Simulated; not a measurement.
**Molecular dynamics, with input and output: C4H4F4 (part 1 of 2)**

- system: C4H4F4
- method: UKS r2SCAN-d4/def2-SVP

The geometry comes from this level: PBE0-D4/def2-TZVP. Figures and captions count atoms from 1; the log counts them from 0 in places.

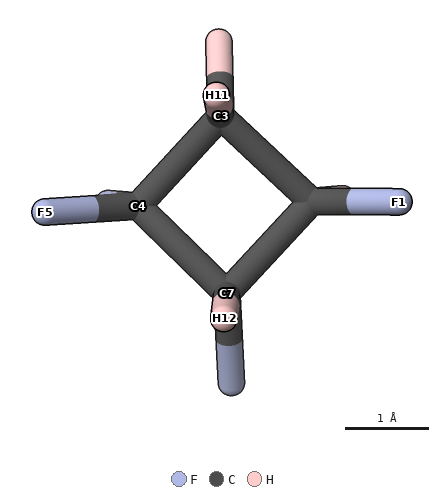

Fig. 1: The structure as given in the input (stick view, seen at a tilt; atoms are numbered from 1 in the order of the input).

The input
```yaml
crystal:
  periodic: [false, false, false]
  atoms:
    - {symbol: F, position_ang: [-0.766368, -2.040387, 0.624143]}
    - {symbol: C, position_ang: [-0.609679, -0.882529, -0.081746]}
    - {symbol: C, position_ang: [0.822785, -0.533423, -0.521883]}
    - {symbol: C, position_ang: [0.505002, 0.911936, -0.152243]}
    - {symbol: F, position_ang: [1.468152, 1.631710, 0.448959]}
    - {symbol: F, position_ang: [0.058989, 1.625778, -1.208362]}
    - {symbol: C, position_ang: [-0.648471, 0.411130, 0.726997]}
    - {symbol: F, position_ang: [-1.796989, 1.129891, 0.751465]}
    - {symbol: H, position_ang: [-1.325640, -0.866306, -0.906602]}
    - {symbol: H, position_ang: [1.101035, -0.722121, -1.555730]}
    - {symbol: H, position_ang: [1.558190, -0.957419, 0.162458]}
    - {symbol: H, position_ang: [-0.290002, 0.236739, 1.746544]}
basis:
  gaussian: {orbitals: def2-SVP}
magnetization: {spin_polarized: true, initial_magnetization: 0}
hamiltonian: {xc: {name: r2SCAN}, dispersion: d4}
md: {timestep: 0.5 fs, n_steps: 30, ensemble: nvt_nose_hoover, temperature: 500, initial_velocities: maxwell_boltzmann, seed: 987}
```

Run on 4 threads of Arm Neoverse V1, 23 GiB of memory available, shared host.

Command:
```bash
dft run in.yaml --threads 4 --pin off --events-out ev --progress --plain --max-ram 11315MiB
```

The program's output
```
Functional definition: r2SCAN
  name "r2SCAN"
  cite "Furness, Kaplan, Ning, Perdew & Sun, J. Phys. Chem. Lett. 11, 8208 (2020) doi:10.1021/acs.jpclett.0c02405"
  cite "Furness, Kaplan, Ning, Perdew & Sun, J. Phys. Chem. Lett. 11, 9248 (2020) doi:10.1021/acs.jpclett.0c03077"
  parent r2scan
  parameter k0 = 0.174
  parameter k1 = 0.065
  parameter a1 = 4.9479
  exchange = r2scan_x(k0 = k0, k1 = k1, a1 = a1)
  correlation = r2scan_c
1456 factors; their error is unknown
mean field evaluation 1: about -15056.5476 eV, gradient 3.4e1 eV
mean field evaluation 2: about -15055.4233 eV, gradient 3.6e1 eV
mean field evaluation 4: about -15061.2596 eV, gradient 1.6e0 eV
mean field evaluation 8: about -15061.2819 eV, gradient 4.4e-2 eV
mean field evaluation 16: about -15061.1688 eV, gradient 2.2e-3 eV
mean field -15061.16875534 eV, -553.4877429319 hartree, gradient 9.0e-5 eV, S^2 0.000000; 0 other end points of the search recorded, 0 dependent functions left out
the calculation of the forces begins
reference -15061.16876275 eV, -553.4877432043 hartree; 32, 32 occupied and 100, 100 virtual orbitals, 1456 factors
md step     0: t =     0.00 fs  T =   500.0 K  F+E_penalty+E_count = -15061.23092955 eV  E_kin = 0.646300 eV  conserved = -15060.58462955 eV  (31 SCF iters)
these checks for a lower state are left out or cut short: starts, cluster_reference, orbital_swaps, neighbouring_geometries, increment
1456 factors; their error is unknown
mean field -15061.13230966 eV, -553.4864035780 hartree, gradient 2.5e-5 eV, S^2 0.000000; 0 other end points of the search recorded, 0 dependent functions left out
the calculation of the forces begins
reference -15061.13231705 eV, -553.4864038493 hartree; 32, 32 occupied and 100, 100 virtual orbitals, 1456 factors
md step     1: t =     0.50 fs  T =   472.1 K  F+E_penalty+E_count = -15061.19447416 eV  E_kin = 0.610182 eV  conserved = -15060.58429269 eV  (34 SCF iters)
[... from here on the SCF iterations and repeated set-up lines of each step are left out, up to the last step ...]
md step     2: t =     1.00 fs  T =   418.7 K  F+E_penalty+E_count = -15061.12413167 eV  E_kin = 0.541199 eV  conserved = -15060.58293527 eV  (35 SCF iters)
md step     3: t =     1.50 fs  T =   357.0 K  F+E_penalty+E_count = -15061.04249082 eV  E_kin = 0.461493 eV  conserved = -15060.58100617 eV  (34 SCF iters)
md step     4: t =     2.00 fs  T =   309.5 K  F+E_penalty+E_count = -15060.97970852 eV  E_kin = 0.400092 eV  conserved = -15060.57963555 eV  (34 SCF iters)
md step     5: t =     2.50 fs  T =   291.6 K  F+E_penalty+E_count = -15060.95666224 eV  E_kin = 0.376907 eV  conserved = -15060.57979150 eV  (34 SCF iters)
md step     6: t =     3.00 fs  T =   301.6 K  F+E_penalty+E_count = -15060.97108805 eV  E_kin = 0.389857 eV  conserved = -15060.58129210 eV  (35 SCF iters)
md step     7: t =     3.50 fs  T =   322.8 K  F+E_penalty+E_count = -15061.00014902 eV  E_kin = 0.417246 eV  conserved = -15060.58299828 eV  (34 SCF iters)
md step     8: t =     4.00 fs  T =   335.0 K  F+E_penalty+E_count = -15061.01685067 eV  E_kin = 0.433072 eV  conserved = -15060.58391726 eV  (34 SCF iters)
md step     9: t =     4.50 fs  T =   326.0 K  F+E_penalty+E_count = -15061.00509476 eV  E_kin = 0.421452 eV  conserved = -15060.58383290 eV  (34 SCF iters)
md step    10: t =     5.00 fs  T =   294.8 K  F+E_penalty+E_count = -15060.96388346 eV  E_kin = 0.381046 eV  conserved = -15060.58308219 eV  (34 SCF iters)
md step    11: t =     5.50 fs  T =   248.5 K  F+E_penalty+E_count = -15060.90301044 eV  E_kin = 0.321203 eV  conserved = -15060.58210747 eV  (35 SCF iters)
md step    12: t =     6.00 fs  T =   197.8 K  F+E_penalty+E_count = -15060.83655654 eV  E_kin = 0.255694 eV  conserved = -15060.58121476 eV  (35 SCF iters)
md step    13: t =     6.50 fs  T =   153.1 K  F+E_penalty+E_count = -15060.77800015 eV  E_kin = 0.197850 eV  conserved = -15060.58055139 eV  (34 SCF iters)
md step    14: t =     7.00 fs  T =   122.2 K  F+E_penalty+E_count = -15060.73764486 eV  E_kin = 0.157929 eV  conserved = -15060.58016042 eV  (36 SCF iters)
md step    15: t =     7.50 fs  T =   110.0 K  F+E_penalty+E_count = -15060.72169188 eV  E_kin = 0.142143 eV  conserved = -15060.58003590 eV  (36 SCF iters)
md step    16: t =     8.00 fs  T =   118.0 K  F+E_penalty+E_count = -15060.73215528 eV  E_kin = 0.152531 eV  conserved = -15060.58015936 eV  (35 SCF iters)
md step    17: t =     8.50 fs  T =   144.8 K  F+E_penalty+E_count = -15060.76708145 eV  E_kin = 0.187165 eV  conserved = -15060.58051307 eV  (35 SCF iters)
md step    18: t =     9.00 fs  T =   186.0 K  F+E_penalty+E_count = -15060.82083760 eV  E_kin = 0.240440 eV  conserved = -15060.58107959 eV  (34 SCF iters)
md step    19: t =     9.50 fs  T =   234.7 K  F+E_penalty+E_count = -15060.88446784 eV  E_kin = 0.303437 eV  conserved = -15060.58182967 eV  (34 SCF iters)
md step    20: t =    10.00 fs  T =   282.1 K  F+E_penalty+E_count = -15060.94632515 eV  E_kin = 0.364587 eV  conserved = -15060.58269004 eV  (34 SCF iters)
md step    21: t =    10.50 fs  T =   318.0 K  F+E_penalty+E_count = -15060.99343559 eV  E_kin = 0.411074 eV  conserved = -15060.58349947 eV  (34 SCF iters)
md step    22: t =    11.00 fs  T =   333.9 K  F+E_penalty+E_count = -15061.01420387 eV  E_kin = 0.431575 eV  conserved = -15060.58397539 eV  (34 SCF iters)
md step    23: t =    11.50 fs  T =   325.4 K  F+E_penalty+E_count = -15061.00280609 eV  E_kin = 0.420604 eV  conserved = -15060.58376845 eV  (34 SCF iters)
md step    24: t =    12.00 fs  T =   296.5 K  F+E_penalty+E_count = -15060.96421556 eV  E_kin = 0.383299 eV  conserved = -15060.58269628 eV  (35 SCF iters)
md step    25: t =    12.50 fs  T =   260.8 K  F+E_penalty+E_count = -15060.91624933 eV  E_kin = 0.337125 eV  conserved = -15060.58110329 eV  (34 SCF iters)
md step    26: t =    13.00 fs  T =   236.7 K  F+E_penalty+E_count = -15060.88372113 eV  E_kin = 0.305966 eV  conserved = -15060.57991969 eV  (35 SCF iters)
md step    27: t =    13.50 fs  T =   237.4 K  F+E_penalty+E_count = -15060.88455961 eV  E_kin = 0.306904 eV  conserved = -15060.58000482 eV  (35 SCF iters)
md step    28: t =    14.00 fs  T =   262.1 K  F+E_penalty+E_count = -15060.91747960 eV  E_kin = 0.338735 eV  conserved = -15060.58129767 eV  (35 SCF iters)
md step    29: t =    14.50 fs  T =   296.1 K  F+E_penalty+E_count = -15060.96283367 eV  E_kin = 0.382754 eV  conserved = -15060.58286842 eV  (35 SCF iters)
these checks for a lower state are left out or cut short: starts, cluster_reference, orbital_swaps, neighbouring_geometries, increment
1456 factors; their error is unknown
mean field -15060.93413337 eV, -553.4791207334 hartree, gradient 2.6e-5 eV, S^2 0.000000; 0 other end points of the search recorded, 0 dependent functions left out
the calculation of the forces begins
reference -15060.93414076 eV, -553.4791210052 hartree; 32, 32 occupied and 100, 100 virtual orbitals, 1456 factors
1456 factors; their error is unknown
mean field evaluation 256: about -15061.0367 eV, gradient 1.5e-1 eV
mean field -15060.93413337 eV, -553.4791207334 hartree, gradient 3.1e-5 eV, S^2 0.000000; 1 other end points of the search recorded, 0 dependent functions left out
the calculation of the forces begins
reference -15060.93414076 eV, -553.4791210052 hartree; 32, 32 occupied and 100, 100 virtual orbitals, 1456 factors
md step    30: t =    15.00 fs  T =   321.2 K  F+E_penalty+E_count = -15060.99597018 eV  E_kin = 0.415221 eV  conserved = -15060.58380792 eV  (34 SCF iters)
```

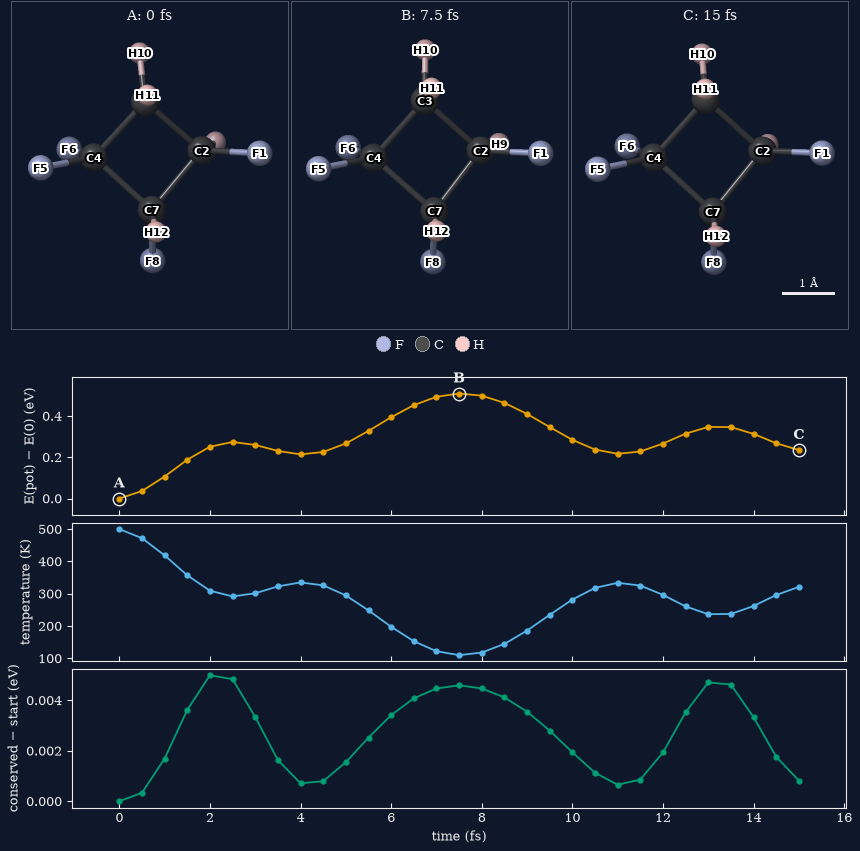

Fig. 2: Frames of the molecular dynamics (ball-and-stick, seen at a tilt) above the curves, on which the letters mark them. The trajectory kept here has 31 frames over 15 fs. The temperature starts at 500 K, ranges from 110 to 500 K and averages 248 K over the second half. The potential energy ends 0.235 eV above its first value. The conserved quantity stays within 0.005 eV. After an unweighted best fit of the last frame on the first, the root-mean-square displacement is 0.09 Å, and H9 has moved furthest (0.14 Å).

```
Total energy: -15060.99597758 eV, -553.4813934663 hartree
Atom 0 at    -0.804950    -2.076437     0.611609 Å, force    -0.031645     0.060243    -0.185348 eV/Å
Atom 1 at    -0.597867    -0.905401    -0.044192 Å, force     0.891668     0.903773     0.708281 eV/Å
Atom 2 at     0.831442    -0.559858    -0.567616 Å, force    -0.369009     0.701516     1.160263 eV/Å
Atom 3 at     0.522480     0.910536    -0.132581 Å, force    -0.269207     0.358699    -0.997168 eV/Å
Atom 4 at     1.461932     1.701709     0.436136 Å, force    -0.061423    -0.786661     0.264262 eV/Å
Atom 5 at     0.122911     1.626793    -1.245139 Å, force    -0.487547    -0.504797     0.674642 eV/Å
Atom 6 at    -0.660425     0.401481     0.774737 Å, force     0.590006     0.298466    -0.059082 eV/Å
Atom 7 at    -1.831410     1.124424     0.780090 Å, force     0.562717    -0.435642    -0.191964 eV/Å
Atom 8 at    -1.256867    -0.732566    -0.868144 Å, force    -1.147124    -0.440747    -0.896909 eV/Å
Atom 9 at     0.959019    -0.705973    -1.649538 Å, force     0.318174     0.023605     0.171058 eV/Å
Atom 10 at     1.637457    -0.970954     0.059834 Å, force    -0.015349    -0.192524    -0.183716 eV/Å
Atom 11 at    -0.317366     0.263624     1.830411 Å, force     0.018738     0.014070    -0.464318 eV/Å
Dipole moment:     0.198986    -0.312484    -0.036499 e Å
```

Trajectory as extended XYZ (Å, eV, eV/Å), 31 frames, from step=0 to step=30
```
12
Properties=species:S:1:pos:R:3:forces:R:3 step=0 time_fs=0.0 energy=-15061.23093 temperature=500.0
F    -0.7664   -2.0404    0.6241   -0.0081  -0.1231   0.0806
C    -0.6097   -0.8825   -0.0817    0.1553  -0.1144   0.2358
C     0.8228   -0.5334   -0.5219   -0.1347   0.0999   0.0400
C     0.5050    0.9119   -0.1522    0.0187  -0.0462   0.0567
F     1.4682    1.6317    0.4490    0.1817   0.0963   0.1306
F     0.0590    1.6258   -1.2084   -0.1807   0.0817  -0.1877
C    -0.6485    0.4111    0.7270   -0.1103   0.1069  -0.1814
F    -1.7970    1.1299    0.7515   -0.1512   0.1213  -0.0531
H    -1.3256   -0.8663   -0.9066   -0.2376   0.0843  -0.2871
H     1.1010   -0.7221   -1.5557    0.1169  -0.0592  -0.3551
H     1.5582   -0.9574    0.1625    0.2038  -0.1412   0.2107
H    -0.2900    0.2367    1.7465    0.1462  -0.1062   0.3101
12
Properties=species:S:1:pos:R:3:forces:R:3 step=1 time_fs=0.5 energy=-15061.19447 temperature=472.1
F    -0.7683   -2.0408    0.6230    0.0418  -0.1849   0.1505
C    -0.6076   -0.8819   -0.0807    0.7540  -0.1879   1.0225
C     0.8237   -0.5334   -0.5243   -0.3340   0.1563   0.2250
C     0.5021    0.9141   -0.1554    0.2244  -0.1886   0.3074
F     1.4687    1.6348    0.4487    0.0855   0.0297   0.0889
F     0.0626    1.6247   -1.2080   -0.2788   0.1822  -0.3202
C    -0.6506    0.4073    0.7301    0.0141   0.2723  -0.2285
F    -1.7988    1.1307    0.7522   -0.0926   0.0313  -0.0223
H    -1.3100   -0.8741   -0.8778   -0.9548   0.1481  -1.1738
H     1.0959   -0.7318   -1.5503    0.1591  -0.0560  -0.6318
H     1.5565   -0.9690    0.1494    0.2937  -0.1298   0.3411
H    -0.2843    0.2331    1.7494    0.0876  -0.0727   0.2413
12
Properties=species:S:1:pos:R:3:forces:R:3 step=2 time_fs=1.0 energy=-15061.12413 temperature=418.7
F    -0.7701   -2.0413    0.6218    0.0927  -0.2461   0.2207
C    -0.6054   -0.8814   -0.0795    1.3764  -0.2499   1.8159
C     0.8246   -0.5333   -0.5267   -0.4879   0.1880   0.3846
C     0.4993    0.9163   -0.1584    0.4288  -0.3305   0.5570
F     1.4692    1.6380    0.4484   -0.0078  -0.0353   0.0487
F     0.0662    1.6236   -1.2077   -0.3772   0.2856  -0.4565
C    -0.6527    0.4035    0.7333    0.1411   0.4323  -0.2504
F    -1.8006    1.1316    0.7529   -0.0336  -0.0584   0.0081
H    -1.2967   -0.8815   -0.8518   -1.6950   0.2007  -2.0671
H     1.0911   -0.7417   -1.5465    0.1862  -0.0470  -0.8552
H     1.5555   -0.9808    0.1372    0.3555  -0.1043   0.4421
H    -0.2783    0.2292    1.7529    0.0209  -0.0350   0.1521
12
Properties=species:S:1:pos:R:3:forces:R:3 step=3 time_fs=1.5 energy=-15061.04249 temperature=357.0
F    -0.7720   -2.0419    0.6206    0.1446  -0.3053   0.2904
C    -0.6029   -0.8809   -0.0779    1.8775  -0.3022   2.4541
C     0.8254   -0.5332   -0.5290   -0.5805   0.1829   0.4988
C     0.4965    0.9183   -0.1614    0.6282  -0.4685   0.8009
F     1.4698    1.6411    0.4481   -0.0972  -0.0985   0.0105
F     0.0697    1.6226   -1.2074   -0.4743   0.3899  -0.5937
C    -0.6548    0.3998    0.7363    0.2667   0.5881  -0.2538
F    -1.8024    1.1324    0.7536    0.0254  -0.1475   0.0377
H    -1.2874   -0.8885   -0.8307   -2.3163   0.2420  -2.8059
H     1.0868   -0.7516   -1.5446    0.1930  -0.0264  -0.9977
H     1.5553   -0.9929    0.1260    0.3832  -0.0601   0.5066
H    -0.2723    0.2253    1.7567   -0.0504   0.0054   0.0520
12
Properties=species:S:1:pos:R:3:forces:R:3 step=4 time_fs=2.0 energy=-15060.97971 temperature=309.5
F    -0.7739   -2.0424    0.6195    0.1974  -0.3609   0.3580
C    -0.6000   -0.8804   -0.0758    2.0919  -0.3524   2.7618
C     0.8261   -0.5331   -0.5312   -0.6029   0.1331   0.5531
C     0.4939    0.9203   -0.1642    0.8192  -0.5992   1.0347
F     1.4703    1.6442    0.4478   -0.1820  -0.1597  -0.0251
F     0.0732    1.6216   -1.2072   -0.5688   0.4930  -0.7289
C    -0.6568    0.3962    0.7393    0.3870   0.7407  -0.2458
F    -1.8041    1.1332    0.7543    0.0842  -0.2357   0.0662
H    -1.2836   -0.8948   -0.8164   -2.6556   0.2781  -3.2158
H     1.0829   -0.7616   -1.5452    0.1771   0.0104  -1.0413
H     1.5561   -1.0051    0.1161    0.3749   0.0055   0.5321
H    -0.2664    0.2214    1.7607   -0.1223   0.0471  -0.0490
12
Properties=species:S:1:pos:R:3:forces:R:3 step=5 time_fs=2.5 energy=-15060.95666 temperature=291.6
F    -0.7757   -2.0430    0.6185    0.2502  -0.4109   0.4213
C    -0.5967   -0.8801   -0.0732    1.9097  -0.4119   2.6334
C     0.8267   -0.5329   -0.5333   -0.5558   0.0365   0.5422
C     0.4915    0.9222   -0.1668    0.9987  -0.7199   1.2537
F     1.4708    1.6473    0.4476   -0.2615  -0.2189  -0.0576
F     0.0765    1.6206   -1.2071   -0.6592   0.5923  -0.8586
C    -0.6588    0.3928    0.7423    0.4982   0.8905  -0.2340
F    -1.8059    1.1340    0.7550    0.1423  -0.3222   0.0933
H    -1.2862   -0.9005   -0.8098   -2.6038   0.3186  -3.1903
H     1.0794   -0.7716   -1.5483    0.1393   0.0659  -0.9819
H     1.5578   -1.0174    0.1074    0.3329   0.0917   0.5201
H    -0.2608    0.2176    1.7645   -0.1910   0.0883  -0.1416
12
Properties=species:S:1:pos:R:3:forces:R:3 step=6 time_fs=3.0 energy=-15060.97109 temperature=301.6
F    -0.7775   -2.0437    0.6175    0.3016  -0.4527   0.4772
C    -0.5930   -0.8798   -0.0700    1.3420  -0.4880   2.0950
C     0.8271   -0.5328   -0.5353   -0.4496  -0.1020   0.4719
C     0.4892    0.9239   -0.1691    1.1639  -0.8282   1.4534
F     1.4713    1.6504    0.4473   -0.3350  -0.2761  -0.0866
F     0.0798    1.6198   -1.2071   -0.7440   0.6853  -0.9795
C    -0.6607    0.3895    0.7452    0.5968   1.0368  -0.2262
F    -1.8077    1.1347    0.7558    0.1996  -0.4062   0.1187
H    -1.2950   -0.9055   -0.8107   -2.1699   0.3696  -2.7523
H     1.0763   -0.7814   -1.5537    0.0841   0.1390  -0.8299
H     1.5602   -1.0294    0.1000    0.2636   0.1949   0.4764
H    -0.2557    0.2140    1.7680   -0.2530   0.1276  -0.2183
12
Properties=species:S:1:pos:R:3:forces:R:3 step=7 time_fs=3.5 energy=-15061.00015 temperature=322.8
F    -0.7793   -2.0444    0.6165    0.3503  -0.4838   0.5225
C    -0.5891   -0.8796   -0.0665    0.5151  -0.5792   1.2891
C     0.8275   -0.5326   -0.5372   -0.3023  -0.2713   0.3566
C     0.4872    0.9255   -0.1711    1.3121  -0.9220   1.6295
F     1.4718    1.6534    0.4470   -0.4023  -0.3313  -0.1117
F     0.0831    1.6190   -1.2072   -0.8219   0.7693  -1.0879
C    -0.6624    0.3865    0.7480    0.6797   1.1780  -0.2299
F    -1.8094    1.1354    0.7565    0.2556  -0.4869   0.1423
H    -1.3091   -0.9095   -0.8183   -1.4749   0.4295  -2.0389
H     1.0734   -0.7909   -1.5611    0.0183   0.2257  -0.6079
H     1.5633   -1.0409    0.0937    0.1757   0.3088   0.4095
H    -0.2511    0.2107    1.7710   -0.3054   0.1633  -0.2732
12
Properties=species:S:1:pos:R:3:forces:R:3 step=8 time_fs=4.0 energy=-15061.01685 temperature=335.0
F    -0.7810   -2.0451    0.6157    0.3945  -0.5028   0.5551
C    -0.5850   -0.8795   -0.0626   -0.4001  -0.6755   0.3955
C     0.8278   -0.5325   -0.5390   -0.1353  -0.4563   0.2156
C     0.4854    0.9268   -0.1729    1.4415  -1.0000   1.7780
F     1.4721    1.6564    0.4467   -0.4628  -0.3843  -0.1328
F     0.0862    1.6183   -1.2075   -0.8915   0.8418  -1.1803
C    -0.6640    0.3836    0.7509    0.7447   1.3114  -0.2513
F    -1.8111    1.1360    0.7573    0.3101  -0.5630   0.1639
H    -1.3266   -0.9126   -0.8308   -0.6836   0.4899  -1.2254
H     1.0705   -0.7999   -1.5699   -0.0506   0.3195  -0.3448
H     1.5668   -1.0517    0.0884    0.0789   0.4255   0.3290
H    -0.2473    0.2079    1.7733   -0.3459   0.1940  -0.3026
12
Properties=species:S:1:pos:R:3:forces:R:3 step=9 time_fs=4.5 energy=-15061.00510 temperature=326.0
F    -0.7826   -2.0460    0.6149    0.4330  -0.5101   0.5745
C    -0.5811   -0.8796   -0.0587   -1.2616  -0.7645  -0.4425
C     0.8280   -0.5325   -0.5408    0.0305  -0.6405   0.0690
C     0.4840    0.9280   -0.1742    1.5506  -1.0612   1.8958
F     1.4725    1.6593    0.4463   -0.5163  -0.4352  -0.1496
F     0.0892    1.6178   -1.2079   -0.9519   0.9005  -1.2539
C    -0.6655    0.3811    0.7536    0.7909   1.4344  -0.2945
F    -1.8128    1.1365    0.7581    0.3626  -0.6336   0.1834
H    -1.3458   -0.9144   -0.8462    0.0678   0.5413  -0.4518
H     1.0675   -0.8081   -1.5796   -0.1153   0.4133  -0.0699
H     1.5705   -1.0615    0.0839   -0.0171   0.5371   0.2443
H    -0.2443    0.2054    1.7749   -0.3732   0.2186  -0.3047
```

Time and hardware: the run behind this (12 atoms in its input) needed 3.1 min of wall time on 4 threads of Arm Neoverse V1. The machine was shared with other jobs. The program was a development build.
